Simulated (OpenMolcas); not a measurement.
Multiconfigurational calculation for As²⁺

As²⁺. Computed at this level: state-averaged SS-RASPT2, IPEA shift 0, imaginary shift 0.1 hartree, closed shells 3s 3p 3d correlated, active space 3 electrons in the shells 4s 4p 4d; RAS3 4d with at most 2 electrons, basis ANO-R2, X2C scalar Hamiltonian, spin-orbit coupling by RASSI with atomic mean-field integrals (OpenMolcas).

The input:
```
&GATEWAY
Coord
1

As 0.0 0.0 0.0
Basis=ANO-R2
Group=XYZ
NoMove
AngMom=0.0 0.0 0.0
AMFI
&SEWARD
&RASSCF
FileOrb=start.orb
Symmetry=2
Spin=4
nActEl=3 0 0
Inactive=8 6
Ras2=1 3
CIRoot=1 1 1
SDav=1
CIMx=300
Iter=120 100
PrWF=0.3
OrbListing=Nothing
MaxOrb=0
Atom
>>> COPY $Project.JobIph JOBPRE
&RASSCF
FileOrb=start.orb
Symmetry=2
Spin=4
nActEl=3 0 2
Inactive=8 6
Ras2=1 3
Ras3=5 0
CIRoot=1 1 1
SDav=46
CIMx=300
Iter=120 100
PrWF=0.3
OrbListing=Nothing
MaxOrb=0
Thrs=2.0e-7 1.0e-1 5.0e-4
Atom
>>> COPY $Project.JobIph JOB001
&RASSCF
FileOrb=start.orb
Symmetry=2
Spin=2
nActEl=3 0 2
Inactive=8 6
Ras2=1 3
Ras3=5 0
CIRoot=11 11 1
SDav=116
CIMx=300
Iter=120 100
PrWF=0.3
OrbListing=Nothing
MaxOrb=0
Thrs=2.0e-7 1.0e-1 5.0e-4
Atom
>>> COPY $Project.JobIph JOB002
&RASSCF
FileOrb=start.orb
Symmetry=1
Spin=4
nActEl=3 0 2
Inactive=8 6
Ras2=1 3
Ras3=5 0
CIRoot=3 3 1
SDav=28
CIMx=300
Iter=120 100
PrWF=0.3
OrbListing=Nothing
MaxOrb=0
Thrs=2.0e-7 1.0e-1 5.0e-4
Atom
>>> COPY $Project.JobIph JOB003
&RASSCF
FileOrb=start.orb
Symmetry=1
Spin=2
nActEl=3 0 2
Inactive=8 6
Ras2=1 3
Ras3=5 0
CIRoot=9 9 1
SDav=84
CIMx=300
Iter=120 100
PrWF=0.3
OrbListing=Nothing
MaxOrb=0
Thrs=2.0e-7 1.0e-1 5.0e-4
Atom
>>> COPY $Project.JobIph JOB004
&RASSI
NrOfJobIphs=4 1 11 3 9
1
1 2 3 4 5 6 7 8 9 10 11
1 2 3
1 2 3 4 5 6 7 8 9
IphNames
JOB001
JOB002
JOB003
JOB004
EJob
SpinOrbit
DIPRint=1.0
SOCoupling=1000.0
Subsets=2
MEES
Property=10
'ANGMOM' 1 'ANGMOM' 2 'ANGMOM' 3 'MLTPL  1' 1 'MLTPL  1' 2 'MLTPL  1' 3
'AMFI' 1 'AMFI' 2 'AMFI' 3 'MLTPL  2' 6
SOProperty=3
'ANGMOM' 1 'ANGMOM' 2 'ANGMOM' 3
>>> COPY JOB001 $Project.JobIph
&CASPT2
Multistate=1 1
Frozen=2 3
IPEA=0.0
Imaginary=0.1
MaxIter=60
WThr=0.0 0.3 0.05
PrWF=0.5
NoMix
>>> COPY JOB002 $Project.JobIph
&CASPT2
Multistate=11 1 2 3 4 5 6 7 8 9 10 11
Frozen=2 3
IPEA=0.0
Imaginary=0.1
MaxIter=60
WThr=0.0 0.3 0.05
PrWF=0.5
NoMix
>>> COPY JOB003 $Project.JobIph
&CASPT2
Multistate=3 1 2 3
Frozen=2 3
IPEA=0.0
Imaginary=0.1
MaxIter=60
WThr=0.0 0.3 0.05
PrWF=0.5
NoMix
>>> COPY JOB004 $Project.JobIph
&CASPT2
Multistate=9 1 2 3 4 5 6 7 8 9
Frozen=2 3
IPEA=0.0
Imaginary=0.1
MaxIter=60
WThr=0.0 0.3 0.05
PrWF=0.5
NoMix
```

The file start.orb holds starting orbitals from an earlier step. A driver script formed the levels outside the program, from RASSI's spin-orbit matrix and the CASPT2 energies (for multi-state variants, the effective Hamiltonian), averaged over the components of each term or state. The log and the time are those of the CASPT2 step.

Hardware: 1 CPU thread, shared host.

Command:
```bash
OMP_NUM_THREADS=1 MOLCAS_MEM=1689 MOLCAS_PROJECT=a pymolcas a.inp > a.log  # once for each step of the input, in one work folder
```

Output (extracts):
```
--- CASPT2 ---
Orbital specifications:
      -----------------------

      Symmetry species                           1   2
                                                ag  au
      Frozen orbitals                            2   3
      Inactive orbitals                          6   3
      Active orbitals                            6   3
      Secondary orbitals                        21  27
      Deleted orbitals                           0   0
      Number of basis functions                 35  36
Type of calculation                        SS-CASPT2
      Fock operator                              state-specific
      IPEA shift                                 0.00
      Real shift                                 0.00
      Imaginary shift                            0.10
      The input orbitals will be transformed to quasi-canonical
Reference energy:       -2257.3478196892
      E2 (Non-variational):      -0.7180309881
      Shift correction:          -0.0000563853
      E2 (Variational):          -0.7180873734
      Total energy:           -2258.0659070626
      Residual norm:              0.0000001374
      Reference weight:           0.95342
      Contributions to the CASPT2 correlation energy
      Active & Virtual Only:         -0.0036028064
      One Inactive Excited:          -0.0727486515
      Two Inactive Excited:          -0.6416795302
::    CASPT2 Root  1     Total energy:  -2258.06590706
--- CASPT2 ---
Orbital specifications:
      -----------------------

      Symmetry species                           1   2
                                                ag  au
      Frozen orbitals                            2   3
      Inactive orbitals                          6   3
      Active orbitals                            6   3
      Secondary orbitals                        21  27
      Deleted orbitals                           0   0
      Number of basis functions                 35  36
Type of calculation                        MS-CASPT2
      Fock operator                              state-specific
      IPEA shift                                 0.00
      Real shift                                 0.00
      Imaginary shift                            0.10
      The input orbitals will be transformed to quasi-canonical
Reference energy:       -2258.1173736707
      E2 (Non-variational):      -0.7274656611
      Shift correction:          -0.0000619228
      E2 (Variational):          -0.7275275839
      Total energy:           -2258.8449012546
      Residual norm:              0.0000000525
      Reference weight:           0.95210
      Contributions to the CASPT2 correlation energy
      Active & Virtual Only:         -0.0107438263
      One Inactive Excited:          -0.0744594609
      Two Inactive Excited:          -0.6422623739
Reference energy:       -2258.1173736707
      E2 (Non-variational):      -0.7274656611
      Shift correction:          -0.0000619228
      E2 (Variational):          -0.7275275839
      Total energy:           -2258.8449012546
      Residual norm:              0.0000000525
      Reference weight:           0.95210
      Contributions to the CASPT2 correlation energy
      Active & Virtual Only:         -0.0107438263
      One Inactive Excited:          -0.0744594609
      Two Inactive Excited:          -0.6422623739
::    CASPT2 Root  1     Total energy:  -2258.84490125
::    CASPT2 Root  2     Total energy:  -2258.84490125
::    CASPT2 Root  3     Total energy:  -2258.84490125
::    CASPT2 Root  4     Total energy:  -2258.09034878
::    CASPT2 Root  5     Total energy:  -2258.09034887
::    CASPT2 Root  6     Total energy:  -2258.09034860
::    CASPT2 Root  7     Total energy:  -2258.09034860
::    CASPT2 Root  8     Total energy:  -2258.09034864
::    CASPT2 Root  9     Total energy:  -2257.99993018
::    CASPT2 Root 10     Total energy:  -2257.99993018
::    CASPT2 Root 11     Total energy:  -2257.99993018
::    MS-CASPT2 Root  1     Total energy:  -2258.84528639
::    MS-CASPT2 Root  2     Total energy:  -2258.84528639
::    MS-CASPT2 Root  3     Total energy:  -2258.84528639
::    MS-CASPT2 Root  4     Total energy:  -2258.09035039
::    MS-CASPT2 Root  5     Total energy:  -2258.09034958
::    MS-CASPT2 Root  6     Total energy:  -2258.09034864
::    MS-CASPT2 Root  7     Total energy:  -2258.09034811
::    MS-CASPT2 Root  8     Total energy:  -2258.09034677
::    MS-CASPT2 Root  9     Total energy:  -2257.99954505
::    MS-CASPT2 Root 10     Total energy:  -2257.99954505
::    MS-CASPT2 Root 11     Total energy:  -2257.99954505
--- CASPT2 ---
Orbital specifications:
      -----------------------

      Symmetry species                           1   2
                                                ag  au
      Frozen orbitals                            2   3
      Inactive orbitals                          6   3
      Active orbitals                            6   3
      Secondary orbitals                        21  27
      Deleted orbitals                           0   0
      Number of basis functions                 35  36
Type of calculation                        MS-CASPT2
      Fock operator                              state-specific
      IPEA shift                                 0.00
      Real shift                                 0.00
      Imaginary shift                            0.10
      The input orbitals will be transformed to quasi-canonical
Reference energy:       -2257.8441821389
      E2 (Non-variational):      -0.7090794173
      Shift correction:          -0.0000484087
      E2 (Variational):          -0.7091278260
      Total energy:           -2258.5533099649
      Residual norm:              0.0000001949
      Reference weight:           0.95552
      Contributions to the CASPT2 correlation energy
      Active & Virtual Only:         -0.0034073692
      One Inactive Excited:          -0.0627586185
      Two Inactive Excited:          -0.6429134296
Reference energy:       -2257.8441821389
      E2 (Non-variational):      -0.7090794173
      Shift correction:          -0.0000484087
      E2 (Variational):          -0.7091278260
      Total energy:           -2258.5533099649
      Residual norm:              0.0000001949
      Reference weight:           0.95552
      Contributions to the CASPT2 correlation energy
      Active & Virtual Only:         -0.0034073692
      One Inactive Excited:          -0.0627586185
      Two Inactive Excited:          -0.6429134296
::    CASPT2 Root  1     Total energy:  -2258.55330996
::    CASPT2 Root  2     Total energy:  -2258.55330996
::    CASPT2 Root  3     Total energy:  -2258.55330996
::    MS-CASPT2 Root  1     Total energy:  -2258.55330996
::    MS-CASPT2 Root  2     Total energy:  -2258.55330996
::    MS-CASPT2 Root  3     Total energy:  -2258.55330996
--- CASPT2 ---
Orbital specifications:
      -----------------------

      Symmetry species                           1   2
                                                ag  au
      Frozen orbitals                            2   3
      Inactive orbitals                          6   3
      Active orbitals                            6   3
      Secondary orbitals                        21  27
      Deleted orbitals                           0   0
      Number of basis functions                 35  36
Type of calculation                        MS-CASPT2
      Fock operator                              state-specific
      IPEA shift                                 0.00
      Real shift                                 0.00
      Imaginary shift                            0.10
      The input orbitals will be transformed to quasi-canonical
Reference energy:       -2257.7441888587
      E2 (Non-variational):      -0.7218941898
      Shift correction:          -0.0001105712
      E2 (Variational):          -0.7220047610
      Total energy:           -2258.4661936197
      Residual norm:              0.0000005153
      Reference weight:           0.94925
      Contributions to the CASPT2 correlation energy
      Active & Virtual Only:         -0.0127765578
      One Inactive Excited:          -0.0665342011
      Two Inactive Excited:          -0.6425834310
Reference energy:       -2257.7441888587
      E2 (Non-variational):      -0.7218991747
      Shift correction:          -0.0001111613
      E2 (Variational):          -0.7220103360
      Total energy:           -2258.4661991947
      Residual norm:              0.0000005088
      Reference weight:           0.94923
      Contributions to the CASPT2 correlation energy
      Active & Virtual Only:         -0.0127816687
      One Inactive Excited:          -0.0665345406
      Two Inactive Excited:          -0.6425829654
::    CASPT2 Root  1     Total energy:  -2258.46619362
::    CASPT2 Root  2     Total energy:  -2258.46619919
::    CASPT2 Root  3     Total energy:  -2258.46619360
::    CASPT2 Root  4     Total energy:  -2258.46619796
::    CASPT2 Root  5     Total energy:  -2258.46620167
::    CASPT2 Root  6     Total energy:  -2258.36477524
::    CASPT2 Root  7     Total energy:  -2258.33515304
::    CASPT2 Root  8     Total energy:  -2258.33515304
::    CASPT2 Root  9     Total energy:  -2258.33515304
::    MS-CASPT2 Root  1     Total energy:  -2258.46622425
::    MS-CASPT2 Root  2     Total energy:  -2258.46620879
::    MS-CASPT2 Root  3     Total energy:  -2258.46619299
::    MS-CASPT2 Root  4     Total energy:  -2258.46618802
::    MS-CASPT2 Root  5     Total energy:  -2258.46617321
::    MS-CASPT2 Root  6     Total energy:  -2258.36477401
::    MS-CASPT2 Root  7     Total energy:  -2258.33515304
::    MS-CASPT2 Root  8     Total energy:  -2258.33515304
::    MS-CASPT2 Root  9     Total energy:  -2258.33515304
```

Spin-orbit levels, grouped by J and assigned:

```csv
Configuration,Level,E (eV),LS purity (%),Landé g
4s² 4p,²P°₁/₂,0,100,0.666
4s² 4p,²P°₃/₂,0.3197,100,1.334
4s 4p²,⁴P₁/₂,7.949,100,2.669
4s 4p²,⁴P₃/₂,8.071,100,1.734
4s 4p²,⁴P₅/₂,8.251,100,1.600
4s 4p²,²D₃/₂,10.51,100,0.801
4s 4p²,²D₅/₂,10.53,100,1.202
4s 4p²,²S₁/₂,13.25,94,1.932
4s 4p²,²P₁/₂,13.99,95,0.738
4s 4p²,²P₃/₂,14.16,100,1.334
```

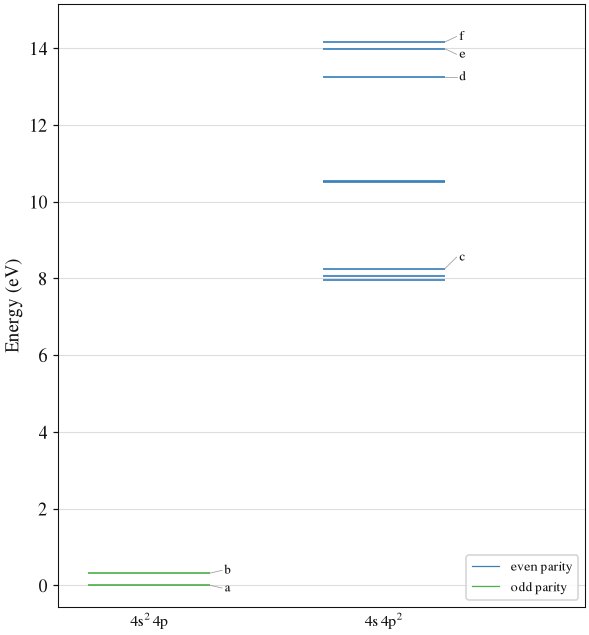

*The lowest computed levels of As²⁺ (arsenic, Z = 33), 6 of them lettered.*

a: 4s² 4p ²P°₁/₂ at 0; b: 4s² 4p ²P°₃/₂ at 0.320 eV; c: 4s 4p² ⁴P₅/₂ at 8.25 eV; d: 4s 4p² ²S₁/₂ at 13.3 eV; e: 4s 4p² ²P₁/₂ at 14.0 eV; f: 4s 4p² ²P₃/₂ at 14.2 eV.

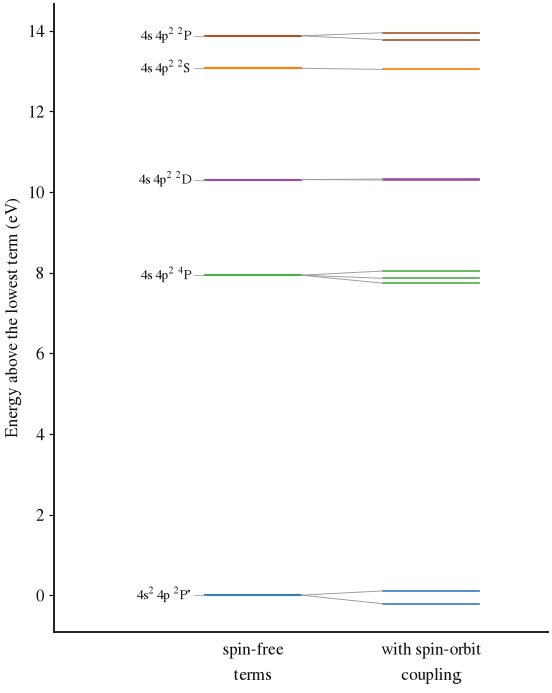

*Terms of As²⁺ (arsenic, Z = 33) without and with spin-orbit coupling; the J values are left off.*

4s² 4p ²P° (at 0) splits over 0.320 eV into J = 1/2, 3/2 from the bottom up (normal); 4s 4p² ⁴P (at 7.93 eV) splits over 0.303 eV into J = 1/2, 3/2, 5/2 from the bottom up (normal); 4s 4p² ²D (at 10.3 eV) splits over 0.0234 eV into J = 3/2, 5/2 from the bottom up (normal); 4s 4p² ²S (at 13.1 eV) gives the one level J = 1/2; 4s 4p² ²P (at 13.9 eV) splits over 0.174 eV into J = 1/2, 3/2 from the bottom up (normal). The ground level lies 0.213 eV below the lowest term.

Results in brief:

- outcome: converged
- lowest level: 4s² 4p ²P°₁/₂
- first excited level: 4s² 4p ²P°₃/₂, 2,578 cm⁻¹ (measured: 2,940)
- energy of the lowest spin-free term: −2258.84490 hartree
- energy of the lowest spin-orbit level: −2258.85274 hartree
- CASPT2 correlation energy: −0.7275 hartree
- largest spread among components of a term: 1.8 cm⁻¹
- lowest reference weight: 0.944
- wall time: 22 s

Remarks:

The run is of multi-state type; this report uses its single-state energies. To bear in mind: extra active shells serve correlation only, their own levels not computed; only configurations of the active space are included.
